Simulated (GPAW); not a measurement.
**Quasiparticle gap of Te3As2 (Kalgoorlieite) in GPAW**

How does a plane-wave GW calculation on Te3As2 (Kalgoorlieite) run from the first input to the gap?

Method: LDA and many-body steps on it, plane waves, in GPAW 26.7.0.

**What was measured.**

- Gap 0.46 eV: band gap, earlier experiment; bulk crystal (quoted in “Nonlinear optical properties of arsenic telluride and its use in ultrafast fiber lasers”, 2020, pmc:7498598).

Report form: the programs' logs are mostly left out.

**1. The structure**

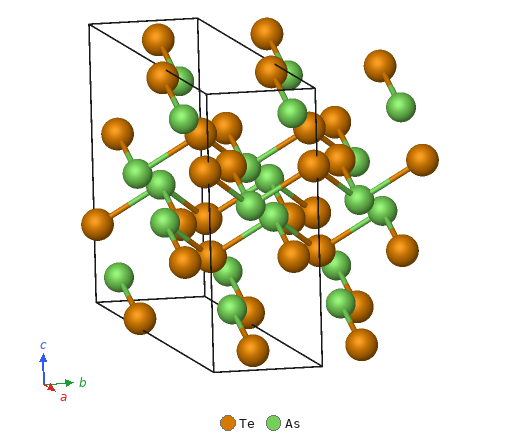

The starting structure, seen slightly off an axis (tellurium orange, arsenic green). 1×2×1 cells are drawn. This picture shows the conventional cell, with its axes. Some periodic images of atoms are drawn too.

The cell and positions come from the Crystallography Open Database and are kept as given unless a step says otherwise. Spin-orbit coupling is left out unless a step names it.

**2. Ground state**

This step: GPAW 26.7.0; DFT, LDA, plane waves, PAW.

The ground-state density comes first.

run.py reads:

```python
import json
import numpy as np
from gpaw.mpi import world
from ase import Atoms
from gpaw import GPAW, PW, FermiDirac

atoms = Atoms(['Te', 'Te', 'Te', 'Te', 'Te', 'Te', 'As', 'As', 'As', 'As'],
    cell=[[7.1786500000, -2.0099500000, 0.0000000000],
      [7.1786500000, 2.0099500000, 0.0000000000],
      [-0.8811692412, 0.0000000000, 9.8597029250]],
    scaled_positions=[[0.0289000000, 0.0289000000, 0.2868000000],
      [0.9711000000, 0.9711000000, 0.7132000000],
      [0.7777000000, 0.7777000000, 0.3390000000],
      [0.2223000000, 0.2223000000, 0.6610000000],
      [0.3744000000, 0.3744000000, 0.0355000000],
      [0.6256000000, 0.6256000000, 0.9645000000],
      [0.2026000000, 0.2026000000, 0.1408000000],
      [0.7974000000, 0.7974000000, 0.8592000000],
      [0.6133000000, 0.6133000000, 0.4406000000],
      [0.3867000000, 0.3867000000, 0.5594000000]],
    pbc=(True, True, True))
calc = GPAW(mode=PW(450),
    xc='LDA',
    kpts={'size': (6, 6, 4), 'gamma': True},
    occupations=FermiDirac(0.001),
    nbands=-11,
    convergence={'density': 1e-6, 'bands': -3},
    maxiter=100,
    txt='gs.txt')
atoms.calc = calc
res = {'energy': atoms.get_potential_energy()}
kpts = calc.get_ibz_k_points()
res['kpts'] = kpts
res['eigenvalues'] = [calc.get_eigenvalues(kpt=k) for k in range(len(kpts))]
res['n_electrons'] = calc.get_number_of_electrons()
calc.write('gs.gpw')

if world.rank == 0:
    with open('result.json', 'w') as f:
        json.dump(res, f, default=lambda x: x.tolist())
```

Started as:

```sh
$ mpirun -n 8 gpaw python run.py
```

Elapsed: 3 min, on 8 MPI ranks of Arm Neoverse V1, shared host; peak memory 2.4 GiB.

Numbers from this step:

- total energy: -44.83 eV
- gap: 0.4141 eV
- k of the valence top: 0.5, 0.3333, 0
- k of the conduction bottom: 0.5, 0.5, 0.5
- least direct gap: 0.5271 eV

The gap is indirect, with the least direct gap 0.11 eV higher.

**3. Bands along the symmetry lines**

The cheap functional maps the bands first; the places of the edges decide which points the dearer methods must see.

run.py reads:

```python
import json
import numpy as np
from gpaw.mpi import world
from gpaw import GPAW

path = [[0.000000, 0.000000, 0.000000],
    [-0.033719, 0.033719, 0.000000],
    [-0.067439, 0.067439, 0.000000],
    [-0.101158, 0.101158, 0.000000],
    [-0.134878, 0.134878, 0.000000],
    [-0.168597, 0.168597, 0.000000],
    [-0.202316, 0.202316, 0.000000],
    [-0.236036, 0.236036, 0.000000],
    [-0.269755, 0.269755, -0.000000],
    [-0.730245, -0.269755, 0.000000],
    [-0.701464, -0.298536, 0.000000],
    [-0.672684, -0.327316, 0.000000],
    [-0.643903, -0.356097, 0.000000],
    [-0.615122, -0.384878, 0.000000],
    [-0.586342, -0.413658, 0.000000],
    [-0.557561, -0.442439, 0.000000],
    [-0.528781, -0.471219, 0.000000],
    [-0.500000, -0.500000, 0.000000],
    [-0.437500, -0.437500, 0.000000],
    [-0.375000, -0.375000, 0.000000],
    [-0.312500, -0.312500, 0.000000],
    [-0.250000, -0.250000, 0.000000],
    [-0.187500, -0.187500, 0.000000],
    [-0.125000, -0.125000, 0.000000],
    [-0.062500, -0.062500, 0.000000],
    [0.000000, 0.000000, 0.000000],
    [-0.062500, -0.062500, 0.062500],
    [-0.125000, -0.125000, 0.125000],
    [-0.187500, -0.187500, 0.187500],
    [-0.250000, -0.250000, 0.250000],
    [-0.312500, -0.312500, 0.312500],
    [-0.375000, -0.375000, 0.375000],
    [-0.437500, -0.437500, 0.437500],
    [-0.500000, -0.500000, 0.500000],
    [-0.529099, -0.470901, 0.500000],
    [-0.558199, -0.441801, 0.500000],
    [-0.587298, -0.412702, 0.500000],
    [-0.616398, -0.383602, 0.500000],
    [-0.645497, -0.354503, 0.500000],
    [-0.674597, -0.325403, 0.500000],
    [-0.703696, -0.296304, 0.500000],
    [-0.732795, -0.267205, 0.500000],
    [-0.267205, 0.267205, 0.500000],
    [-0.233804, 0.233804, 0.500000],
    [-0.200403, 0.200403, 0.500000],
    [-0.167003, 0.167003, 0.500000],
    [-0.133602, 0.133602, 0.500000],
    [-0.100202, 0.100202, 0.500000],
    [-0.066801, 0.066801, 0.500000],
    [-0.033401, 0.033401, 0.500000],
    [0.000000, 0.000000, 0.500000],
    [0.000000, 0.000000, 0.437500],
    [0.000000, 0.000000, 0.375000],
    [0.000000, 0.000000, 0.312500],
    [0.000000, 0.000000, 0.250000],
    [0.000000, 0.000000, 0.187500],
    [0.000000, 0.000000, 0.125000],
    [0.000000, 0.000000, 0.062500],
    [0.000000, 0.000000, 0.000000],
    [-0.500000, 0.000000, 0.500000],
    [-0.437500, 0.000000, 0.437500],
    [-0.375000, 0.000000, 0.375000],
    [-0.312500, 0.000000, 0.312500],
    [-0.250000, 0.000000, 0.250000],
    [-0.187500, 0.000000, 0.187500],
    [-0.125000, 0.000000, 0.125000],
    [-0.062500, 0.000000, 0.062500],
    [0.000000, 0.000000, 0.000000],
    [-0.062500, 0.000000, 0.000000],
    [-0.125000, 0.000000, 0.000000],
    [-0.187500, 0.000000, 0.000000],
    [-0.250000, 0.000000, 0.000000],
    [-0.312500, 0.000000, 0.000000],
    [-0.375000, 0.000000, 0.000000],
    [-0.437500, 0.000000, 0.000000],
    [-0.500000, 0.000000, -0.000000]]
calc = GPAW('gs.gpw').fixed_density(kpts=path,
    symmetry='off',
    nbands=38,
    convergence={'bands': 34},
    txt='bands.txt')
res = {}
kpts = calc.get_ibz_k_points()
res['kpts'] = kpts
res['eigenvalues'] = [calc.get_eigenvalues(kpt=k) for k in range(len(kpts))]
res['n_electrons'] = calc.get_number_of_electrons()

if world.rank == 0:
    with open('result.json', 'w') as f:
        json.dump(res, f, default=lambda x: x.tolist())
```

Started as:

```sh
$ mpirun -n 8 gpaw python run.py
```

Run time: 2.9 min. Hardware: 8 MPI ranks; peak memory 2.7 GiB; 17 min of CPU time.

This step gave:

```
gap                        : 0.3764 eV
k of the valence top       : 0, 0, 0.3125
k of the conduction bottom : -0.5, -0.5, 0.5
least direct gap           : 0.4107 eV
```

The gap is 0.376 eV, −0.038 eV from the run before at this level.

Electronic bands along the path, in eV, zero at the top of the highest filled band:

```
     point  band 25  band 26  band 27  band 28  band 29  band 30  band 31  band 32
         Γ    -0.65    -0.61    -0.44    -0.43     1.04     1.30     1.60     1.81
         C    -1.44    -1.21    -1.09    -0.32     0.69     1.54     1.78     2.05
jump to C2    -1.44    -1.21    -1.09    -0.32     0.69     1.54     1.78     2.05
        Y2    -0.91    -0.90    -0.68    -0.54     0.42     0.70     1.60     1.66
         Γ    -0.65    -0.61    -0.44    -0.43     1.04     1.30     1.60     1.81
        M2    -0.61    -0.34    -0.26    -0.15     0.38     0.46     0.92     1.49
         D    -1.18    -0.99    -0.66    -0.64     1.00     1.00     1.37     1.67
jump to D2    -1.18    -0.99    -0.66    -0.64     1.00     1.00     1.37     1.67
         A    -0.54    -0.34    -0.22    -0.20     0.73     0.80     1.17     1.32
         Γ    -0.65    -0.61    -0.44    -0.43     1.04     1.30     1.60     1.81
jump to L2    -1.21    -0.84    -0.82    -0.38     0.84     0.90     1.37     1.76
         Γ    -0.65    -0.61    -0.44    -0.43     1.04     1.30     1.60     1.81
        V2    -1.23    -1.17    -0.80    -0.79     0.97     1.46     1.48     2.03
```

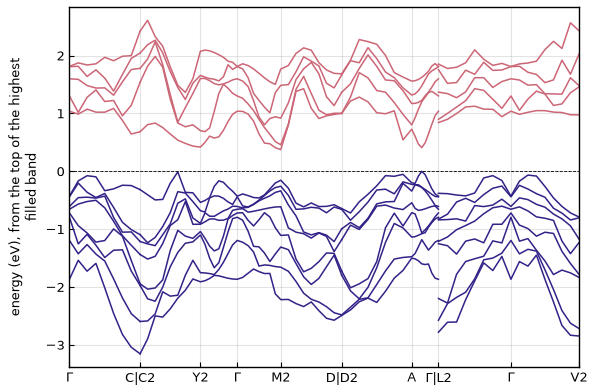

Electronic bands along the path; lines of filled and empty bands in two colours.

**4. Empty states on the mesh, 4×4×2 mesh, 472 bands**

The sums over transitions need many empty states on a uniform mesh; this step solves for them.

run.py reads:

```python
import json
import numpy as np
from gpaw.mpi import world
from gpaw import GPAW

calc = GPAW('gs.gpw').fixed_density(kpts={'size': (4, 4, 2), 'gamma': True},
    parallel={'domain': 1, 'band': 1},
    txt='nscf.txt')
calc.diagonalize_full_hamiltonian(nbands=472)
calc.write('full.gpw', mode='all')
res = {}
kpts = calc.get_ibz_k_points()
res['kpts'] = kpts
res['eigenvalues'] = [calc.get_eigenvalues(kpt=k) for k in range(len(kpts))]
res['n_electrons'] = calc.get_number_of_electrons()

if world.rank == 0:
    with open('result.json', 'w') as f:
        json.dump(res, f, default=lambda x: x.tolist())
```

Started as:

```sh
$ mpirun -n 8 gpaw python run.py
```

Wall time 12 min (8 MPI ranks); peak memory 24 GiB.

Numbers from this step:

```yaml
gap: 0.4767 eV
k_of_the_valence_top: 0.25, 0.25, 0.5
k_of_the_conduction_bottom: 0.5, 0.5, 0.5
least_direct_gap: 0.5294 eV
k_points_computed: 14
lowest_point_of_the_top_converged_band_above_the_valence_top: 68.0171 eV
```

On this mesh the gap is 0.477 eV. The earlier step found 0.414 eV, so this mesh misses an edge.

**5. Screening and self-energy, 4×4×2 mesh, 462 bands, screening to 80 eV**

G0W0 replaces the xc potential by the self-energy, built once from these orbitals. Only a window of levels is corrected, while the sums run over the empty bands that the input names.

This step: G0W0 on LDA, plane waves, PAW.

run.py reads:

```python
import json
import numpy as np
from gpaw.mpi import world
from gpaw.response.g0w0 import G0W0

gw = G0W0('full.gpw',
    filename='gw',
    kpts=[0, 7, 13],
    bands=(26, 30),
    ecut=80,
    nbands=462,
    integrate_gamma='WS',
    ppa=True)
gw.calculate()
res = {mode: {k: v for k, v in r.items() if k != 'sigma_eskwn'}
       for mode, r in gw.all_results.items()}

if world.rank == 0:
    with open('result.json', 'w') as f:
        json.dump(res, f, default=lambda x: x.tolist())
```

Started as:

```sh
$ mpirun -n 8 gpaw python run.py
```

The job ended after 29 min (8 MPI ranks; peak memory 8.4 GiB).

This step gave:

- G0W0 gap on the points computed: 0.6351 eV
- least direct G0W0 gap on the computed points: 0.7188 eV
- Z at the valence top: 0.7761
- Z at the conduction bottom: 0.7764
- starting gap on the mesh: 0.4767 eV
- k of the valence top: 0.25, 0.25, 0.5
- k of the conduction bottom: 0.5, 0.5, 0.5

The gap on the mesh goes from 0.48 eV to 0.64 eV, a correction of +0.16 eV. The start differs from the 0.41 eV found before because the two sample other k points.

Limits: finite bands, cutoff and mesh; no spin-orbit coupling; coarse k mesh. v1 is the top filled band, c1 the lowest empty one. The levels before and after the correction (eV, zero at the valence-band top of each column):

|  | conduction bottom | valence top |
| --- | --- | --- |
| Kohn-Sham | 0.48 | 0.00 |
| G0W0 | 0.64 | 0.00 |

```
                        level  energy (eV)
Kohn-Sham  (0.25 0.25 0.5) v2       -0.122
Kohn-Sham  (0.25 0.25 0.5) v1        0.000
Kohn-Sham  (0.25 0.25 0.5) c1        0.601
Kohn-Sham  (0.25 0.25 0.5) c2        0.794
Kohn-Sham    (0.5 0.5 0.5) v2       -0.157
Kohn-Sham    (0.5 0.5 0.5) v1       -0.053
Kohn-Sham    (0.5 0.5 0.5) c1        0.477
Kohn-Sham    (0.5 0.5 0.5) c2        0.559
     G0W0  (0.25 0.25 0.5) v2       -0.276
     G0W0  (0.25 0.25 0.5) v1        0.000
     G0W0  (0.25 0.25 0.5) c1        0.770
     G0W0  (0.25 0.25 0.5) c2        0.918
     G0W0    (0.5 0.5 0.5) v2       -0.313
     G0W0    (0.5 0.5 0.5) v1       -0.084
     G0W0    (0.5 0.5 0.5) c1        0.635
     G0W0    (0.5 0.5 0.5) c2        0.703
```

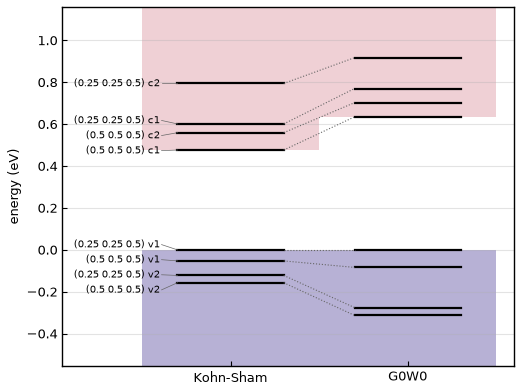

Levels before and after the correction. Shaded: valence and conduction bands.

**6. Where the time went**

Times are wall times on 8 MPI ranks of Arm Neoverse V1, shared host, good to a factor of about two.

```csv
step,time,share,memory (GiB)
ground state,3 min,6 %,2.4
bands along the symmetry lines,2.9 min,6 %,2.7
empty states on the mesh,12 min,25 %,24
screening and self-energy,29 min,62 %,8.4
```

**7. Results**

```
LDA gap                              : 0.38 eV, indirect (only 34 meV under the direct gap)
G0W0 gap on the mesh                 : 0.64 eV
G0W0 gap over the zone (rigid shift) : 0.53 eV
GW settings                          : 4×4×2 mesh, 462 bands, screening to 80 eV, Godby-Needs plasmon pole
known limits                         : not at the basis limit; no spin-orbit coupling; coarse k mesh
```

G0W0 moves the gap on the mesh from 0.48 eV to 0.64 eV (+0.16 eV), with Z of 0.78 and 0.78 at the edges. The mesh misses the band edges by 0.10 eV in all; a rigid shift gives 0.53 eV for the zone. Only 3 of the mesh's irreducible points were corrected, so a valley elsewhere could overtake. The dearest step here is «screening and self-energy». Against experiment, by G0W0@LDA: the gap of 0.53 eV lies +0.07 eV from the measured 0.46 eV (kind not stated, quoted 2020). The calculation has static nuclei and no excitons; a measured gap holds zero-point and thermal motion, which mostly lowers it. With atoms this heavy the missing spin-orbit coupling can matter too. Bands and cutoff are finite, so the gap is not at the basis limit. The miss can reach some tenths of an eV and take either sign; the mesh is an error of its own. These stock PAW sets were not made for GW; the filled d or f shell of As and Te lies in the frozen core, which bears on start and correction. In the G0W0 run levels were corrected at 3 k points alone, so a gap called «on the mesh» is the least over those, and an edge elsewhere would be missed. A denser mesh or path gives a starting gap of 0.38 eV: the GW mesh misses a band edge, so its gaps are not the fundamental one. The 4×4×2 mesh is coarse for this cell, which bears on the long-range parts of exchange and screening.

[Paths, hosts, dates, memory and timing lines, banners, echoed tables and standing remarks are left out of the program output.]

[Logs are printed without paths, hosts, clocks, repeated set-up lines and the standing remarks that a program may print on its own settings, such as how far it seeks lower states.]

[Runs of the session that timed out or met a known fault of the program may be left out.]

[Hosts, paths, dates, database ids (printed as entryN), source tags and the programs' standing remarks are cut or masked in the printed files.]
